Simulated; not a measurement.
**C9H5O4V: a spread of methods and bases**

How do the results and run time of C9H5O4V respond when the settings are drawn wide?

Program: an electronic-structure code, Gaussian basis. Level of theory: the settings change from run to run. These are calculated values, not measurements.

1 further run of the same task is left out (it didn't finish).

### Step 1. The geometry

The structure was relaxed beforehand with PBE0-D4 in a triple-zeta def2 set.

SMILES `[O+]#[C][V-4]1234([C]#[O+])([C]#[O+])([C]#[O+])[C@H]5[C@@H]1[C@@H]2[C@@H]3[C@H]54`, 19 atoms, charge 0, spin multiplicity 1.

Atoms are counted from 1 here; the program's logs count them from 0.

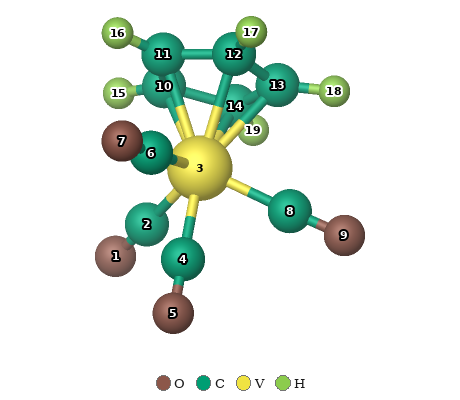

The structure; oxygen brown, carbon teal, vanadium yellow, hydrogen green; atoms are numbered from 1 in the order of the file.

### Step 2. B3LYP5/def2-TZVP

Options: atoms shaken by 0.08 Å.

in.yaml reads:

```yaml
crystal:
  periodic: [false, false, false]
  atoms:
    - {symbol: O, position_ang: [2.254832, -2.258101, -0.482230]}
    - {symbol: C, position_ang: [1.318542, -1.697514, -0.266540]}
    - {symbol: V, position_ang: [-0.166477, -0.581476, 0.185953]}
    - {symbol: C, position_ang: [-0.799996, -2.226969, 0.546364]}
    - {symbol: O, position_ang: [-1.118504, -3.251805, 0.672430]}
    - {symbol: C, position_ang: [-1.722901, -0.939836, -1.034173]}
    - {symbol: O, position_ang: [-2.459307, -0.931514, -1.722325]}
    - {symbol: C, position_ang: [-0.493975, -0.469055, 1.917252]}
    - {symbol: O, position_ang: [-1.004827, -0.578553, 3.118501]}
    - {symbol: C, position_ang: [1.311099, 0.927945, -1.105523]}
    - {symbol: C, position_ang: [0.035079, 1.156044, -1.313829]}
    - {symbol: C, position_ang: [-0.722618, 1.611735, -0.265593]}
    - {symbol: C, position_ang: [0.178833, 1.615395, 0.837106]}
    - {symbol: C, position_ang: [1.421082, 1.031496, 0.394977]}
    - {symbol: H, position_ang: [2.033770, 0.427474, -1.625983]}
    - {symbol: H, position_ang: [-0.483301, 1.064805, -2.450850]}
    - {symbol: H, position_ang: [-1.722916, 1.985952, -0.311601]}
    - {symbol: H, position_ang: [-0.005981, 1.930783, 1.898169]}
    - {symbol: H, position_ang: [2.143048, 0.926348, 1.002830]}
basis:
  gaussian: {orbitals: def2-TZVP}
hamiltonian: {xc: {name: B3LYP5}}
```

Command:

```bash
$ dft run in.yaml --threads 4 --pin off --events-out ev --progress --plain --max-ram 66560MiB --backend cuda --devices 0, --max-vram 37GiB
```

Output:

```text
Functional definition: B3LYP5
  name "B3LYP5"
  cite "Stephens, Devlin, Chabalowski & Frisch, J. Phys. Chem. 98, 11623 (1994) doi:10.1021/j100096a001"
  cite "Becke, Phys. Rev. A 38, 3098 (1988) doi:10.1103/PhysRevA.38.3098"
  cite "Lee, Yang & Parr, Phys. Rev. B 37, 785 (1988) doi:10.1103/PhysRevB.37.785"
  cite "Vosko, Wilk & Nusair, Can. J. Phys. 58, 1200 (1980) doi:10.1139/p80-159"
  parameter a0 = 0.2
  parameter ax = 0.72
  parameter ac = 0.81
  exchange = (1 - a0 - ax)*slater_x + ax*b88_x + a0*exact_x
  correlation = (1 - ac)*vwn5_c + ac*lyp_c
2921 factors; their error is unknown
mean field evaluation 1: about -43259.7463 eV, gradient 1.1e2 eV
mean field evaluation 2: about -43191.6519 eV, gradient 2.0e2 eV
mean field evaluation 4: about -43279.6735 eV, gradient 3.1e1 eV
mean field evaluation 8: about -43281.6728 eV, gradient 1.1e0 eV
mean field evaluation 16: about -43281.7394 eV, gradient 4.2e-2 eV
mean field -43281.73942455 eV, -1590.5745864357 hartree, gradient 3.0e-5 eV, S^2 0.000000; 0 other end points of the search recorded, 0 dependent functions left out
reference -43281.73976558 eV, -1590.5745989683 hartree; 57, 57 occupied and 421, 421 virtual orbitals, 2921 factors
Total energy: -43281.73976558 eV, -1590.5745989683 hartree
```

Run time: 12 s. Hardware: 1 × H100 (card shared with other runs) with 4 threads of AMD EPYC 7R13, shared host; peak host memory 1.1 GiB.

### Step 3. wB97M-V/def2-mTZVPP

This run has a grid of angular degree 47, the search for lower states set to off.

in.yaml reads:

```yaml
crystal:
  periodic: [false, false, false]
  atoms:
    - {symbol: O, position_ang: [2.165245, -2.380659, -0.434497]}
    - {symbol: C, position_ang: [1.273699, -1.691601, -0.230575]}
    - {symbol: V, position_ang: [-0.170497, -0.481309, 0.101684]}
    - {symbol: C, position_ang: [-0.803405, -2.272985, 0.452635]}
    - {symbol: O, position_ang: [-1.179108, -3.335067, 0.665457]}
    - {symbol: C, position_ang: [-1.686916, -0.801784, -1.019884]}
    - {symbol: O, position_ang: [-2.592568, -0.948685, -1.705087]}
    - {symbol: C, position_ang: [-0.677444, -0.568440, 1.945235]}
    - {symbol: O, position_ang: [-0.970711, -0.589031, 3.051862]}
    - {symbol: C, position_ang: [1.307747, 0.841080, -1.003456]}
    - {symbol: C, position_ang: [0.011482, 1.216107, -1.395028]}
    - {symbol: C, position_ang: [-0.677595, 1.702834, -0.243293]}
    - {symbol: C, position_ang: [0.216915, 1.630281, 0.846519]}
    - {symbol: C, position_ang: [1.441748, 1.086442, 0.395019]}
    - {symbol: H, position_ang: [2.076204, 0.453773, -1.654493]}
    - {symbol: H, position_ang: [-0.385316, 1.166881, -2.397180]}
    - {symbol: H, position_ang: [-1.682543, 2.093470, -0.219066]}
    - {symbol: H, position_ang: [0.004901, 1.949643, 1.855476]}
    - {symbol: H, position_ang: [2.328161, 0.929040, 0.988682]}
basis:
  gaussian: {orbitals: def2-mTZVPP, final_grid: {core_spheres: 20, valence_spheres: 16, degree: 47}}
hamiltonian: {xc: {name: wB97M-V}}
scf: {lower_state_search: off}
```

Same command.

Output (excerpt; [...] marks lines left out):

```text
Functional definition: wB97M-V
  name "wB97M-V"
  cite "Mardirossian & Head-Gordon, J. Chem. Phys. 144, 214110 (2016) doi:10.1063/1.4952647"
  cite "Becke, J. Chem. Phys. 107, 8554 (1997) doi:10.1063/1.475007"
  cite "Vydrov & Van Voorhis, J. Chem. Phys. 133, 244103 (2010) doi:10.1063/1.3521275"
  # Of w^i u^j: cxij and so on, Table III.
[...]
  gx(w, u) = 1 - cx + cx01*u + cx10*w
  gss(w, u) = css00 + css04*u^4 + css10*w + css20*w^2 + css43*w^4*u^3
  gos(w, u) = cos00 + cos10*w + (cos20 + cos21*u)*w^2 + (cos60 + cos61*u)*w^6
[...]
      + integral(e_c_pw_mod_opposite_spin*gos(b97_w_opposite, b97_u_opposite)) + vv10(b, c)
[...]
2946 factors; their error is unknown
681 factors; integrals over basis functions are off by at most 1.1e-5 eV
[...]
mean field -43290.26224373 eV, -1590.8877942632 hartree, gradient 5.8e-6 eV, S^2 0.000000; 0 other end points of the search recorded, 0 dependent functions left out
reference -43290.26229975 eV, -1590.8877963223 hartree; 57, 57 occupied and 268, 268 virtual orbitals, 2946 factors
Total energy: -43290.26229975 eV, -1590.8877963223 hartree
Checks for a lower state left out: stability, starts, cluster_reference, orbital_swaps, neighbouring_geometries, increment
```

It took 9.5 s on 1 × H100 (card shared with other runs) with 4 threads of AMD EPYC 7R13, shared host.

### Step 4. PBE0/x2c-TZVPPall

This run has atoms shaken by 0.03 Å, D3(BJ) with three-body dispersion, the search for lower states set to full.

in.yaml reads:

```yaml
crystal:
  periodic: [false, false, false]
  atoms:
    - {symbol: O, position_ang: [2.110093, -2.399620, -0.424942]}
    - {symbol: C, position_ang: [1.253173, -1.709811, -0.212738]}
    - {symbol: V, position_ang: [-0.188790, -0.482141, 0.131085]}
    - {symbol: C, position_ang: [-0.836815, -2.278856, 0.466523]}
    - {symbol: O, position_ang: [-1.164175, -3.294812, 0.682846]}
    - {symbol: C, position_ang: [-1.708218, -0.796638, -1.031569]}
    - {symbol: O, position_ang: [-2.577204, -0.966679, -1.724552]}
    - {symbol: C, position_ang: [-0.672785, -0.552136, 1.936129]}
    - {symbol: O, position_ang: [-0.976103, -0.580224, 3.064261]}
    - {symbol: C, position_ang: [1.323655, 0.893370, -1.025046]}
    - {symbol: C, position_ang: [-0.023650, 1.174371, -1.456209]}
    - {symbol: C, position_ang: [-0.721996, 1.730325, -0.263966]}
    - {symbol: C, position_ang: [0.213308, 1.603710, 0.884185]}
    - {symbol: C, position_ang: [1.459737, 1.102611, 0.388891]}
    - {symbol: H, position_ang: [2.090435, 0.463913, -1.650790]}
    - {symbol: H, position_ang: [-0.380766, 1.177697, -2.439955]}
    - {symbol: H, position_ang: [-1.684090, 2.107749, -0.213811]}
    - {symbol: H, position_ang: [-0.025813, 1.956335, 1.894395]}
    - {symbol: H, position_ang: [2.340028, 0.972419, 0.980629]}
basis:
  gaussian: {orbitals: x2c-TZVPPall}
hamiltonian: {xc: {name: PBE0}, dispersion: d3bjatm}
scf: {lower_state_search: full}
output: {forces: true}
```

The command is unchanged.

Output (excerpt; [...] marks lines left out):

```text
Functional definition: PBE0
  name "PBE0"
  cite "Adamo & Barone, J. Chem. Phys. 110, 6158 (1999) doi:10.1063/1.478522"
  cite "Perdew, Burke & Ernzerhof, Phys. Rev. Lett. 77, 3865 (1996) doi:10.1103/PhysRevLett.77.3865"
  parent pbe
[...]
3047 factors; their error is unknown
[...]
mean field -43425.34129720 eV, -1595.8518579186 hartree, gradient 1.4e-5 eV, S^2 0.000000; 2 other end points of the search recorded, 0 dependent functions left out
[...]
reference -43425.34133510 eV, -1595.8518593112 hartree; 57, 57 occupied and 480, 480 virtual orbitals, 3047 factors
Total energy: -43426.03625987 eV, -1595.8773973257 hartree
Relativity: scalar
Atom 0 at     2.110093    -2.399620    -0.424942 Å, force     2.233806    -1.803256    -0.549420 eV/Å
Atom 1 at     1.253173    -1.709811    -0.212738 Å, force    -2.169784     1.910135     0.579522 eV/Å
[...]
Atom 9 at     1.323655     0.893370    -1.025046 Å, force    -1.297022    -0.466490     0.201458 eV/Å
Atom 10 at    -0.023650     1.174371    -1.456209 Å, force     1.190448     1.205288     3.803978 eV/Å
Atom 11 at    -0.721996     1.730325    -0.263966 Å, force     3.892093    -2.100339     0.341701 eV/Å
Atom 12 at     0.213308     1.603710     0.884185 Å, force    -1.143677     0.533760    -1.946412 eV/Å
Atom 13 at     1.459737     1.102611     0.388891 Å, force    -1.362133     0.287775    -0.443506 eV/Å
Atom 14 at     2.090435     0.463913    -1.650790 Å, force     0.039371     0.089074    -0.067534 eV/Å
Atom 15 at    -0.380766     1.177697    -2.439955 Å, force    -0.441544    -0.163210    -1.131844 eV/Å
Atom 16 at    -1.684090     2.107749    -0.213811 Å, force    -1.662250     0.598965     0.031299 eV/Å
Atom 17 at    -0.025813     1.956335     1.894395 Å, force     0.268710    -0.281964    -0.553665 eV/Å
Atom 18 at     2.340028     0.972419     0.980629 Å, force     0.325921    -0.136590     0.078904 eV/Å
Dipole moment:     0.254479     0.586839    -0.285339 e Å
```

Run time: 21 s. Hardware: 1 × H100 (card shared with other runs) with 4 threads of AMD EPYC 7R13, shared host; peak host memory 1.4 GiB.

Largest force 7.481 eV/Å, dipole 3.36 D.

### Step 5. SVWN5/cc-pVTZ

Set apart from the defaults: charge +1, multiplicity 2, restricted open-shell orbitals, density fitting with def2-universal-jkfit, a point charge of 0.50 e beside it, high accuracy.

in.yaml reads:

```yaml
crystal:
  periodic: [false, false, false]
  atoms:
    - {symbol: O, position_ang: [2.165245, -2.380659, -0.434497]}
    - {symbol: C, position_ang: [1.273699, -1.691601, -0.230575]}
    - {symbol: V, position_ang: [-0.170497, -0.481309, 0.101684]}
    - {symbol: C, position_ang: [-0.803405, -2.272985, 0.452635]}
    - {symbol: O, position_ang: [-1.179108, -3.335067, 0.665457]}
    - {symbol: C, position_ang: [-1.686916, -0.801784, -1.019884]}
    - {symbol: O, position_ang: [-2.592568, -0.948685, -1.705087]}
    - {symbol: C, position_ang: [-0.677444, -0.568440, 1.945235]}
    - {symbol: O, position_ang: [-0.970711, -0.589031, 3.051862]}
    - {symbol: C, position_ang: [1.307747, 0.841080, -1.003456]}
    - {symbol: C, position_ang: [0.011482, 1.216107, -1.395028]}
    - {symbol: C, position_ang: [-0.677595, 1.702834, -0.243293]}
    - {symbol: C, position_ang: [0.216915, 1.630281, 0.846519]}
    - {symbol: C, position_ang: [1.441748, 1.086442, 0.395019]}
    - {symbol: H, position_ang: [2.076204, 0.453773, -1.654493]}
    - {symbol: H, position_ang: [-0.385316, 1.166881, -2.397180]}
    - {symbol: H, position_ang: [-1.682543, 2.093470, -0.219066]}
    - {symbol: H, position_ang: [0.004901, 1.949643, 1.855476]}
    - {symbol: H, position_ang: [2.328161, 0.929040, 0.988682]}
basis:
  gaussian: {orbitals: cc-pVTZ, fitting: {mean_field: def2-universal-jkfit}, point_charges: [{charge: 0.50, position_ang: [5.493, 0.510, -0.014]}]}
total_charge: 1
magnetization: {spin_polarized: false, initial_magnetization: 1}
hamiltonian: {xc: {name: SVWN5}}
accuracy: high
```

Same command.

Output (excerpt; [...] marks lines left out):

```text
Functional definition: SVWN5
  name "SVWN5"
  cite "Dirac, Proc. Camb. Phil. Soc. 26, 376 (1930) doi:10.1017/S0305004100016108"
  cite "Slater, Phys. Rev. 81, 385 (1951) doi:10.1103/PhysRev.81.385"
  cite "Vosko, Wilk & Nusair, Can. J. Phys. 58, 1200 (1980) doi:10.1139/p80-159"
[...]
1337 factors; integrals over basis functions are off by at most 8.7e-1 eV
[...]
mean field -43090.58115858 eV, -1583.5496497328 hartree, gradient 9.9e-8 eV, S^2 0.750000; 6 other end points of the search recorded, 0 dependent functions left out
reference -43090.58116715 eV, -1583.5496500479 hartree; 57, 56 occupied and 471, 472 virtual orbitals, 1337 factors
Total energy: -43090.58116715 eV, -1583.5496500479 hartree
```

Run time: 47 s. Hardware: 1 × H100 (card shared with other runs) with 4 threads of AMD EPYC 7R13, shared host; peak host memory 1.3 GiB.

[end of part 1 of 2]
